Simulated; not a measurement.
# The complex V_Al-O_N in AlN (P6_3mc) at charge 0

How does the lattice of AlN (P6_3mc) respond to V_Al-O_N at charge 0, and which states lie at the filling edge? The model is a cell of 96 host atoms with 1 site emptied and 1 O put on a site of the host.

Main program and level: unnamed code; plane-wave PAW DFT, PBE; relaxation and single points of a defect supercell.

## Step 1: Set-up

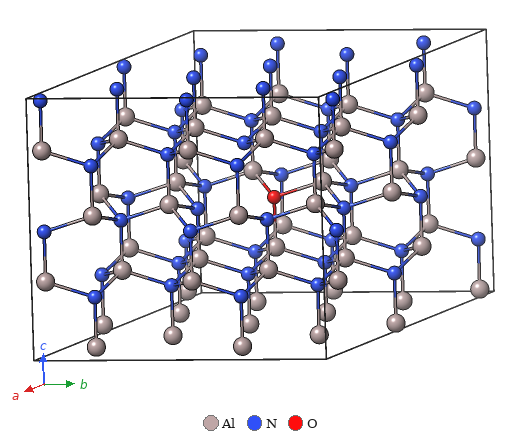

The starting structure, seen slightly off an axis (aluminium light grey, nitrogen blue, oxygen red). Some periodic images of atoms are drawn too.

The cell holds 95 atoms: 47 Al, 47 N and 1 O. Its edges and angles: a = 10.844 Å, b = 10.844 Å, c = 10.036 Å, α = 90.0°, β = 90.0°, γ = 120.0°. It derives from AlN (space group P6_3mc). Nearest the centre at fractional (0.583, 0.667, 0.470): O81 at 0.95 Å, Al73 at 2.39 Å, N91 at 2.39 Å, Al30 at 2.41 Å, Al76 at 2.41 Å, N82 at 2.41 Å, N83 at 2.41 Å, N79 at 2.95 Å.

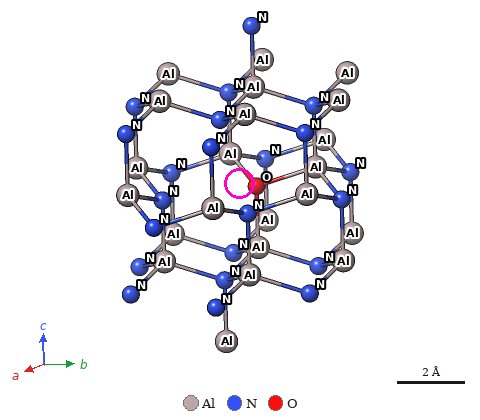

The atoms within 5 Å of the centre. A ring marks the centre wherever it is empty.

The host's dielectric constants go in as inputs: (4.48, 4.48, 4.70) for the electrons alone, (8.29, 8.29, 9.84) with the ions, from a response run on this crystal (DFPT, PBE) at that run's own cell.

The cell's shortest repeat is 10.0 Å.

The total moment is held at 2 μB.

## Step 2: Relaxing the atoms, PBE

Random displacements of about 0.05 Å break the site symmetry at the start, so that the relaxation can reach a distorted minimum if there is one. Forces are taken at the zone centre alone. The moment is locked at 2 μB to get this spin state; other moments, where tried, are runs of their own.

Input file q0_M2.relax_smeared/input.yaml:

```yaml
crystal:
  lattice:
    - [9.39088498, 5.42182997, 0.0]
    - [-9.39088498, 5.42182997, 0.0]
    - [0.0, 0.0, 10.03558267]
  atoms:
    - { symbol: Al, position: [0.0, 0.16666667, 0.25010949] }
    - { symbol: Al, position: [0.16666667, 0.0, 0.25010949] }
    - { symbol: Al, position: [0.33333333, 0.33333333, 0.25010949] }
    - { symbol: Al, position: [0.0, 0.33333333, 0.50010948] }
    - { symbol: Al, position: [0.16666667, 0.16666667, 0.50010948] }
    - { symbol: Al, position: [0.33333333, 0.0, 0.50010948] }
    - { symbol: "N", position: [0.0, 0.33333333, 0.19088552] }
    - { symbol: "N", position: [0.16666667, 0.16666667, 0.19088552] }
    - { symbol: "N", position: [0.33333333, 0.0, 0.19088552] }
    - { symbol: "N", position: [0.0, 0.16666667, 0.44088552] }
    - { symbol: "N", position: [0.16666667, 0.0, 0.44088552] }
    - { symbol: "N", position: [0.33333333, 0.33333333, 0.44088552] }
    - { symbol: Al, position: [0.0, 0.16666667, 0.75010949] }
    - { symbol: Al, position: [0.16666667, 0.0, 0.75010949] }
    - { symbol: Al, position: [0.33333333, 0.33333333, 0.75010949] }
    - { symbol: Al, position: [0.0, 0.33333333, 1.00010948] }
    - { symbol: Al, position: [0.16666667, 0.16666667, 1.00010948] }
    - { symbol: Al, position: [0.33333333, 0.0, 1.00010948] }
    - { symbol: "N", position: [0.0, 0.33333333, 0.69088552] }
    - { symbol: "N", position: [0.16666667, 0.16666667, 0.69088552] }
    - { symbol: "N", position: [0.33333333, 0.0, 0.69088552] }
    - { symbol: "N", position: [0.0, 0.16666667, 0.94088552] }
    - { symbol: "N", position: [0.16666667, 0.0, 0.94088552] }
    - { symbol: "N", position: [0.33333333, 0.33333333, 0.94088552] }
    - { symbol: Al, position: [0.0, 0.66666667, 0.25010949] }
    - { symbol: Al, position: [0.16666667, 0.5, 0.25010949] }
    - { symbol: Al, position: [0.33333333, 0.83333333, 0.25010949] }
    - { symbol: Al, position: [0.0, 0.83333333, 0.50010948] }
    - { symbol: Al, position: [0.16666667, 0.66666667, 0.50010948] }
    - { symbol: Al, position: [0.33333333, 0.5, 0.50010948] }
    - { symbol: "N", position: [0.0, 0.83333333, 0.19088552] }
    - { symbol: "N", position: [0.16666667, 0.66666667, 0.19088552] }
    - { symbol: "N", position: [0.33333333, 0.5, 0.19088552] }
    - { symbol: "N", position: [0.0, 0.66666667, 0.44088552] }
    - { symbol: "N", position: [0.16666667, 0.5, 0.44088552] }
    - { symbol: "N", position: [0.33333333, 0.83333333, 0.44088552] }
    - { symbol: Al, position: [0.0, 0.66666667, 0.75010949] }
    - { symbol: Al, position: [0.16666667, 0.5, 0.75010949] }
    - { symbol: Al, position: [0.33333333, 0.83333333, 0.75010949] }
    - { symbol: Al, position: [0.0, 0.83333333, 1.00010948] }
    - { symbol: Al, position: [0.16666667, 0.66666667, 1.00010948] }
    - { symbol: Al, position: [0.33333333, 0.5, 1.00010948] }
    - { symbol: "N", position: [0.0, 0.83333333, 0.69088552] }
    - { symbol: "N", position: [0.16666667, 0.66666667, 0.69088552] }
    - { symbol: "N", position: [0.33333333, 0.5, 0.69088552] }
    - { symbol: "N", position: [0.0, 0.66666667, 0.94088552] }
    - { symbol: "N", position: [0.16666667, 0.5, 0.94088552] }
    - { symbol: "N", position: [0.33333333, 0.83333333, 0.94088552] }
    - { symbol: Al, position: [0.5, 0.16666667, 0.25010949] }
    - { symbol: Al, position: [0.66666667, 0.0, 0.25010949] }
    - { symbol: Al, position: [0.83333333, 0.33333333, 0.25010949] }
    - { symbol: Al, position: [0.5, 0.33333333, 0.50010948] }
    - { symbol: Al, position: [0.66666667, 0.16666667, 0.50010948] }
    - { symbol: Al, position: [0.83333333, 0.0, 0.50010948] }
    - { symbol: "N", position: [0.5, 0.33333333, 0.19088552] }
    - { symbol: "N", position: [0.66666667, 0.16666667, 0.19088552] }
    - { symbol: "N", position: [0.83333333, 0.0, 0.19088552] }
    - { symbol: "N", position: [0.5, 0.16666667, 0.44088552] }
    - { symbol: "N", position: [0.66666667, 0.0, 0.44088552] }
    - { symbol: "N", position: [0.83333333, 0.33333333, 0.44088552] }
    - { symbol: Al, position: [0.5, 0.16666667, 0.75010949] }
    - { symbol: Al, position: [0.66666667, 0.0, 0.75010949] }
    - { symbol: Al, position: [0.83333333, 0.33333333, 0.75010949] }
    - { symbol: Al, position: [0.5, 0.33333333, 1.00010948] }
    - { symbol: Al, position: [0.66666667, 0.16666667, 1.00010948] }
    - { symbol: Al, position: [0.83333333, 0.0, 1.00010948] }
    - { symbol: "N", position: [0.5, 0.33333333, 0.69088552] }
    - { symbol: "N", position: [0.66666667, 0.16666667, 0.69088552] }
    - { symbol: "N", position: [0.83333333, 0.0, 0.69088552] }
    - { symbol: "N", position: [0.5, 0.16666667, 0.94088552] }
    - { symbol: "N", position: [0.66666667, 0.0, 0.94088552] }
    - { symbol: "N", position: [0.83333333, 0.33333333, 0.94088552] }
    - { symbol: Al, position: [0.5, 0.66666667, 0.25010949] }
    - { symbol: Al, position: [0.66666667, 0.5, 0.25010949] }
    - { symbol: Al, position: [0.83333333, 0.83333333, 0.25010949] }
    - { symbol: Al, position: [0.5, 0.83333333, 0.50010948] }
    - { symbol: Al, position: [0.83333333, 0.5, 0.50010948] }
    - { symbol: "N", position: [0.5, 0.83333333, 0.19088552] }
    - { symbol: "N", position: [0.66666667, 0.66666667, 0.19088552] }
    - { symbol: "N", position: [0.83333333, 0.5, 0.19088552] }
    - { symbol: O, position: [0.5, 0.66666667, 0.44088552] }
    - { symbol: "N", position: [0.66666667, 0.5, 0.44088552] }
    - { symbol: "N", position: [0.83333333, 0.83333333, 0.44088552] }
    - { symbol: Al, position: [0.5, 0.66666667, 0.75010949] }
    - { symbol: Al, position: [0.66666667, 0.5, 0.75010949] }
    - { symbol: Al, position: [0.83333333, 0.83333333, 0.75010949] }
    - { symbol: Al, position: [0.5, 0.83333333, 1.00010948] }
    - { symbol: Al, position: [0.66666667, 0.66666667, 1.00010948] }
    - { symbol: Al, position: [0.83333333, 0.5, 1.00010948] }
    - { symbol: "N", position: [0.5, 0.83333333, 0.69088552] }
    - { symbol: "N", position: [0.66666667, 0.66666667, 0.69088552] }
    - { symbol: "N", position: [0.83333333, 0.5, 0.69088552] }
    - { symbol: "N", position: [0.5, 0.66666667, 0.94088552] }
    - { symbol: "N", position: [0.66666667, 0.5, 0.94088552] }
    - { symbol: "N", position: [0.83333333, 0.83333333, 0.94088552] }
  host:
    repeats: [2, 2, 2]
    atoms:
      - { symbol: Al, position: [0.0, 0.33333333, 0.50021897] }
      - { symbol: Al, position: [0.33333333, 0.0, 0.50021897] }
      # ... 10 more atoms of the perfect host
basis:
  ecutwfc: 420
  xc_grid: 2
hamiltonian:
  xc: pbe
kpoints:
  mp_grid: { grid: [1, 1, 1] }
magnetization:
  spin_polarized: true
  initial_magnetization: 2
  spin_locking: { lock_magnetization: hard }
scf:
  occupations: { method: fermi_dirac, width: 0.01 }
  max_iter: 80
output:
  forces: true
  charged_corrections:
    epsilon: [4.48, 4.48, 4.7]
    static_epsilon: [8.29, 8.29, 9.84]
    defect_position: [0.583333, 0.666667, 0.470497]
relax:
  f_tol: 0.01
  max_steps: 80
  random_displacement: { amplitude: 0.05, seed: 9179 }
checkpoint:
  write: "../q0_M2.relax_smeared.run"
  compress: false
  write_wavefunctions: true
  write_every: 100000
```

Launch:

```sh
dft run input.yaml --threads 4 --pin off --max-ram 9420MiB --backend cpu --events-out ev --progress --plain --runs-dir out
```

Numbers of over 12 decimals in the logs are rounded to 6 here.

The log of the run:

```text
[... repeated set-up lines and file paths are left out, and long positions are rounded to six places ...]
Engine: dft, aarch64-unknown-linux-gnu
Pseudopotentials: kind: paw
Pseudopotential: Al, paw, valence charge 3, recommended cutoff 420 eV (normal), Al.paw
Pseudopotential: N, paw, valence charge 5, recommended cutoff 420 eV (normal), N.paw
Pseudopotential: O, paw, valence charge 6, recommended cutoff 420 eV (normal), O.paw
Functional definition: PBE
  parameter kappa = 0.804
  parameter beta = 0.066725
  exchange = pbe_x(kappa = kappa, mu = beta*pi^2/3)
  correlation = pbe_c(beta = beta)
Crystal: 95 atoms, lattice volume = 1021.939 Å³
Basis set: ecut = 420 eV, 20001 PW (Γ), exchange–correlation on 150×150×144 points (8 copies of the dense FFT grid, shifted against one another)
Bands: 287, of which v1, the nominal top of the filled ones, is band 191 counted from 1 (190 counted from 0)
Symmetry: 1 space group operations
k-points: 1
Non-local potential: Al, projectors of the file, l = 0: 2, l = 1: 2, l = 2: 1
Non-local potential: N, projectors of the file, l = 0: 2, l = 1: 2, l = 2: 1
Non-local potential: O, projectors of the file, l = 0: 2, l = 1: 2, l = 2: 1
PAW form: soft (Blöchl's): semilocal exchange-correlation on the pseudo side does not see the compensation charge
PAW one-centre angular grid: Al, 110 points (default); XC on 64 Gauss nodes
PAW one-centre angular grid: N, 110 points (default); XC on 64 Gauss nodes
PAW one-centre angular grid: O, 110 points (default); XC on 64 Gauss nodes
Initial density: superposition of atomic densities (chi_scale 0.1, normalization cell, long waves kept (reshape's long-wave potential 0.30 eV rms))
Starting moments: Σ|m| = 2 μB on 95 of 95 sites
Initial wavefunctions: pseudopotential atomic-orbital guess
Functional: x = pbe(κ = 0.804, μ = 0.219515), c = pbe(β = 0.066725)
SCF iter   1: F=—  HF=-44067.754597 eV  |F-HF|=—  |Δ(HF+E_count)|=         —  Δρ=7.17e-2 (↑6.82e-2 ↓7.17e-2)  dr2=2.51e2  dr2_m=1.08e0  M=2.000 μB ∫|m|=2.035 μB  β_m=0.30  ethr=3.10e-3  ⟨swp⟩=6.0  Hψ=2526  notcnv=0  defer=56
preconditioner: auto → Resta (q_TF=auto, 2.316 Å⁻¹)  ε∞=3.7  [insulator: Δε(μ)=0.040 eV  Ē_g=13.937 eV  σ=0.010 eV  W_gap=0.76  n_scr=210 (ndim 8)  ℏωp=22.7 eV  f_vac=0.000  D(μ)=21.02/eV (n_scr^D=132)  ε∞_Penn≈3.7]
spin=Collinear: Resta preconditioning applied to the charge; magnetization (m = ρ↑ − ρ↓) channel mixes plain (no charge-response kernel on spin).
SCF iter   2: F=—  HF=-44013.913464 eV  |F-HF|=—  |Δ(HF+E_count)|=    5.38e1  Δρ=3.53e-2 (↑3.24e-2 ↓3.53e-2)  dr2=5.57e1  dr2_m=6.49e-1  M=2.000 μB ∫|m|=2.052 μB  β_m=0.41  ethr=3.10e-3  ⟨swp⟩=3.0  Hψ=1076  notcnv=0  defer=175
SCF iter   3: F=—  HF=-44000.888636 eV  |F-HF|=—  |Δ(HF+E_count)|=    1.30e1  Δρ=1.79e-2 (↑1.70e-2 ↓1.79e-2)  dr2=8.81e0  dr2_m=1.69e-1  M=2.000 μB ∫|m|=2.070 μB  β_m=0.44  ethr=3.10e-3  ⟨swp⟩=2.0  Hψ=1058  notcnv=0  defer=178
SCF iter   4: F=—  HF=-43999.846101 eV  |F-HF|=—  |Δ(HF+E_count)|=    1.04e0  Δρ=9.89e-3 (↑9.04e-3 ↓9.89e-3)  dr2=2.38e0  dr2_m=5.33e-2  M=2.000 μB ∫|m|=2.109 μB  β_m=0.55  ethr=2.31e-3  ⟨swp⟩=2.0  Hψ=922  notcnv=0  defer=178
SCF iter   5: F=—  HF=-43999.889399 eV  |F-HF|=—  |Δ(HF+E_count)|=   4.33e-2  Δρ=6.24e-3 (↑3.66e-3 ↓6.24e-3)  dr2=1.13e0  dr2_m=3.39e-2  M=2.000 μB ∫|m|=2.156 μB  β_m=0.47  ethr=6.22e-4  ⟨swp⟩=3.0  Hψ=938  notcnv=0  defer=179
SCF iter   6: F=—  HF=-43999.775971 eV  |F-HF|=—  |Δ(HF+E_count)|=   1.13e-1  Δρ=1.35e-3 (↑1.05e-3 ↓1.35e-3)  dr2=4.65e-2  dr2_m=1.31e-3  M=2.000 μB ∫|m|=2.168 μB  β_m=0.58  ethr=2.96e-4  ⟨swp⟩=2.0  Hψ=920  notcnv=0  defer=179
SCF iter   7: F=—  HF=-43999.790441 eV  |F-HF|=—  |Δ(HF+E_count)|=   1.45e-2  Δρ=7.86e-4 (↑5.31e-4 ↓7.86e-4)  dr2=1.86e-2  dr2_m=5.56e-4  M=2.000 μB ∫|m|=2.175 μB  β_m=0.55  ethr=1.22e-5  ⟨swp⟩=3.0  Hψ=797  notcnv=0  defer=179
SCF iter   8: F=—  HF=-43999.792453 eV  |F-HF|=—  |Δ(HF+E_count)|=   2.01e-3  Δρ=3.73e-4 (↑2.68e-4 ↓3.73e-4)  dr2=3.79e-3  dr2_m=1.63e-4  M=2.000 μB ∫|m|=2.177 μB  β_m=0.61  ethr=4.87e-6  ⟨swp⟩=2.0  Hψ=707  notcnv=0  defer=179
SCF iter   9: F=—  HF=-43999.793943 eV  |F-HF|=—  |Δ(HF+E_count)|=   1.49e-3  Δρ=1.17e-4 (↑9.74e-5 ↓1.17e-4)  dr2=4.34e-4  dr2_m=6.81e-6  M=2.000 μB ∫|m|=2.179 μB  β_m=0.62  ethr=9.92e-7  ⟨swp⟩=2.0  Hψ=701  notcnv=0  defer=179
SCF iter  10: F=—  HF=-43999.795148 eV  |F-HF|=—  |Δ(HF+E_count)|=   1.20e-3  Δρ=3.75e-5 (↑2.91e-5 ↓3.75e-5)  dr2=4.37e-5  dr2_m=1.86e-6  M=2.000 μB ∫|m|=2.179 μB  β_m=0.71  ethr=1.14e-7  ⟨swp⟩=2.0  Hψ=870  notcnv=0  defer=179
SCF iter  11: F=—  HF=-43999.795168 eV  |F-HF|=—  |Δ(HF+E_count)|=   2.08e-5  Δρ=1.14e-5 (↑1.14e-5 ↓1.10e-5)  dr2=3.80e-6  dr2_m=2.26e-7  M=2.000 μB ∫|m|=2.179 μB  β_m=0.72  ethr=1.14e-8  ⟨swp⟩=2.0  Hψ=777  notcnv=0  defer=179
SCF iter  12: F=-43999.795168 eV  HF=-43999.795169 eV  |F-HF|=9.57e-7  |Δ(HF+E_count)|=   8.12e-7  Δρ=6.83e-6 (↑5.39e-6 ↓6.83e-6)  dr2=1.46e-6  dr2_m=4.15e-8  M=2.000 μB ∫|m|=2.179 μB  ethr=6.54e-10  ⟨swp⟩=3.0  Hψ=1346  notcnv=0
SCF 1 converged in 12 iterations: F = -43999.795168 eV  dr2 = 1.46e-6
  greatest PAW one-centre occupation: 0.861 electrons in one spin orbital (limit 2), on the O atom at site 80 (counted from 0), in its partial waves of l = 0
relax step   1: F+E_penalty+E_count = -43999.79516834 eV  Δ(F+E_penalty+E_count) = +0.000e0 eV  max|allowed force component| = 1.944e0 eV/Å  Δτ_max = 0.0000 Å  (12 SCF iters, dr2 threshold 2.50e-6 eV, accepted)
[... the SCF cycles and remarks between the steps are left out from here to the last step ...]
relax step   2: F+E_penalty+E_count = -44002.15223604 eV  Δ(F+E_penalty+E_count) = -2.357e0 eV  max|allowed force component| = 1.074e0 eV/Å  Δτ_max = 0.1741 Å  (7 SCF iters, dr2 threshold 1.00e-4 eV, accepted)
relax step   3: F+E_penalty+E_count = -44003.01370467 eV  Δ(F+E_penalty+E_count) = -8.615e-1 eV  max|allowed force component| = 3.966e-1 eV/Å  Δτ_max = 0.0700 Å  (7 SCF iters, dr2 threshold 7.21e-5 eV, accepted)
relax step   4: F+E_penalty+E_count = -44003.02759413 eV  Δ(F+E_penalty+E_count) = -1.389e-2 eV  max|allowed force component| = 7.537e-2 eV/Å  Δτ_max = 0.0277 Å  (6 SCF iters, dr2 threshold 2.14e-5 eV, accepted)
relax step   5: F+E_penalty+E_count = -44003.02848495 eV  Δ(F+E_penalty+E_count) = -8.908e-4 eV  max|allowed force component| = 7.845e-3 eV/Å  Δτ_max = 0.0047 Å  (7 SCF iters, dr2 threshold 3.55e-7 eV, accepted)
iter 1 solved again at ethr=1.76e-11 eV; its pass at ethr=3.10e-3 eV (dr2=6.74e-8 eV) is discarded
SCF iter   1: F=—  HF=-44003.028485 eV  |F-HF|=—  |Δ(HF+E_count)|=         —  Δρ=1.69e-6 (↑1.16e-6 ↓1.69e-6)  dr2=6.75e-8  dr2_m=8.20e-9  M=2.000 μB ∫|m|=2.173 μB  β_m=0.30  ethr=1.76e-11  ⟨swp⟩=1.0  Hψ=1600  notcnv=0  defer=178
iter 2 did not close the SCF: its close was put off for a magnetic moment that had not settled (scf_convergence_deferred on its scf_iter line)
SCF iter   2: F=-44003.028485 eV  HF=-44003.028485 eV  |F-HF|=1.05e-8  |Δ(HF+E_count)|=   6.03e-9  Δρ=9.28e-7 (↑9.28e-7 ↓9.10e-7)  dr2=2.25e-8  dr2_m=2.74e-9  M=2.000 μB ∫|m|=2.173 μB  β_m=0.41  ethr=1.76e-11  ⟨swp⟩=3.0  Hψ=970  notcnv=0
SCF iter   3: F=-44003.028485 eV  HF=-44003.028485 eV  |F-HF|=3.62e-9  |Δ(HF+E_count)|=   8.05e-9  Δρ=6.70e-7 (↑5.81e-7 ↓6.70e-7)  dr2=1.28e-8  dr2_m=1.42e-9  M=2.000 μB ∫|m|=2.173 μB  ethr=5.88e-12  ⟨swp⟩=1.0  Hψ=1205  notcnv=0
SCF 6 converged in 3 iterations: F = -44003.028485 eV  dr2 = 1.28e-8
relax step   6: F+E_penalty+E_count = -44003.02848498 eV  Δ(F+E_penalty+E_count) = -2.808e-8 eV  max|allowed force component| = 7.835e-3 eV/Å  Δτ_max = 0.0000 Å  (3 SCF iters, accepted)
NSCF: frozen V_eff on 1 k-points
the band table was solved once a step of the walk had ended and its energy, with any forces and stress, was formed, with the checks that follow a solve (2872 applications of the Hamiltonian). They found nothing against the state; [...]
SCF converged after 3 iterations
Magnetization: 2.0000 μB (192.0000 up, 190.0000 down)
Absolute magnetization: 2.1773 μB (∫|ρ↑−ρ↓|, with the PAW one-centre terms)
Spin contamination: 0.0099 ħ² per cell (⟨S²⟩ above its minimum at these occupations)
Per-site moments (μB) at R_I (Å): [(-4.711268678447601e-6, 0.784114), (2.4544201451990934e-5, 0.784603), (3.686504108498092e-5, 0.782593), [... 92 left out ...]
Free energy (F): -44003.028485 eV
Harris-Foulkes:  -44003.028485 eV  (|F-HF|=3.62e-9)
Internal energy: -44003.028485 eV  (E = F + TS)
E sigma→0 (E₀):  -44003.028485 eV
Fermi energy:    7.334025 (↑ 8.783490, ↓ 7.334025) eV
--- Per-component energies (eV) ---
  E_band       = 576.442587
  E_kinetic    = 7630.300538
  E_local      = -11211.723820  (includes V_loc(G=0)·N_el)
  E_nonlocal   = 2646.865179
  E_hartree    = 3892.872881
  E_xc         = -4846.893787
  E_vxc        = -5150.917305  (∫ρ·V_xc dr)
  E_paw        = -28125.451964  (= ΣΔE_a)
  E_vpaw       = -1123.834341  (= ΣTr[D̂ρ^β])
  E_aug_tail   = 0.007095  (compensation charges beyond the density's cutoff)
  E_ewald      = -13989.004607
  E_smearing   = -0.000000  (= −TS)
  E_closure    = -0.000000  (closes the sum)
  Σ components = -44003.028485   (vs F -44003.028485, Δ=0.00e0)
--- Forces (eV/Å), atoms counted from 1 ---
  atom   1  Al    -0.00160407     0.00163166    -0.00193753
  atom   2  Al     0.00094391     0.00128063    -0.00122397
  [... 27 atoms left out ...]
  atom  30  Al    -0.00103542    -0.00304602     0.00089652
  [... 42 atoms left out ...]
  atom  73  Al    -0.00240778    -0.00177250    -0.00741732
  atom  74  Al     0.00551196    -0.00028951     0.00267306
  [... 1 atom left out ...]
  atom  76  Al    -0.00505287    -0.00045495    -0.00042489
  [... 2 atoms left out ...]
  atom  79  N     -0.00118892     0.00132700     0.00266601
  [... 1 atom left out ...]
  atom  81  O      0.00641602     0.00463366     0.00492505
  atom  82  N     -0.00563562    -0.00171052     0.00129389
  atom  83  N     -0.00457087    -0.00144409     0.00095839
  atom  84  Al    -0.00010551    -0.00040856     0.00311622
  [... 6 atoms left out ...]
  atom  91  N      0.00067306     0.00020104    -0.00239765
  [... 4 atoms left out ...]
  max |Σ_I F_I| component: 5.52e-4 eV/Å
--- Band table (eV) ---
  k-point 0 ↑: bands = ["-11.2310", "-8.2753", "-7.4671", "-7.4537", [... 279 left out ...] "16.9124", "17.0897", "17.2068", "17.3013"]
  k-point 0 ↓: bands = ["-11.2306", "-8.2533", "-7.4469", "-7.4183", [... 279 left out ...] "16.9282", "17.1238", "17.2431", "17.3239"]
--- Relaxed structure (6 steps of the walk, 6 accepted, 0 SCFs on fresh bases) ---
  F+E_penalty+E_count = -44003.02848498 eV   max|allowed force component| = 7.835e-3 eV/Å
  atoms:
    - { symbol: Al, position: [-0.000877, 0.165762, 0.249749] }
    - { symbol: Al, position: [0.165984, -0.000769, 0.249907] }
    [... 27 atoms left out ...]
    - { symbol: Al, position: [0.331073, 0.499191, 0.498775] }
    [... 42 atoms left out ...]
    - { symbol: Al, position: [0.498896, 0.666370, 0.248317] }
    - { symbol: Al, position: [0.666725, 0.500742, 0.248910] }
    [... 1 atom left out ...]
    - { symbol: Al, position: [0.498277, 0.833551, 0.498791] }
    [... 2 atoms left out ...]
    - { symbol: N, position: [0.664755, 0.666362, 0.191065] }
    [... 1 atom left out ...]
    - { symbol: O, position: [0.475735, 0.666364, 0.430841] }
    - { symbol: N, position: [0.667458, 0.482129, 0.435142] }
    - { symbol: N, position: [0.851575, 0.850496, 0.435219] }
    - { symbol: Al, position: [0.499625, 0.666377, 0.750327] }
    [... 6 atoms left out ...]
    - { symbol: N, position: [0.667846, 0.666382, 0.712248] }
    [... 4 atoms left out ...]
```

Run time: 2.4 min. Hardware: 4 threads of Arm Neoverse N1, shared host; peak memory 1.9 GiB; 9.5 min of CPU time.

[end of part 1 of 2]

[Logs are printed without paths, hosts, clocks, repeated set-up lines and the standing remarks that a program may print on its own settings, such as how far it seeks lower states.]

[Hosts, paths, dates, database ids (printed as entryN), source tags and the programs' standing remarks are cut or masked in the printed files.]

[A defect's name tells the site on which it was built; relaxed atoms can leave that site.]

[For some hosts the program warned that the k-mesh of the response run may be too coarse for force constants and the static dielectric constant; such warnings are not shown here.]
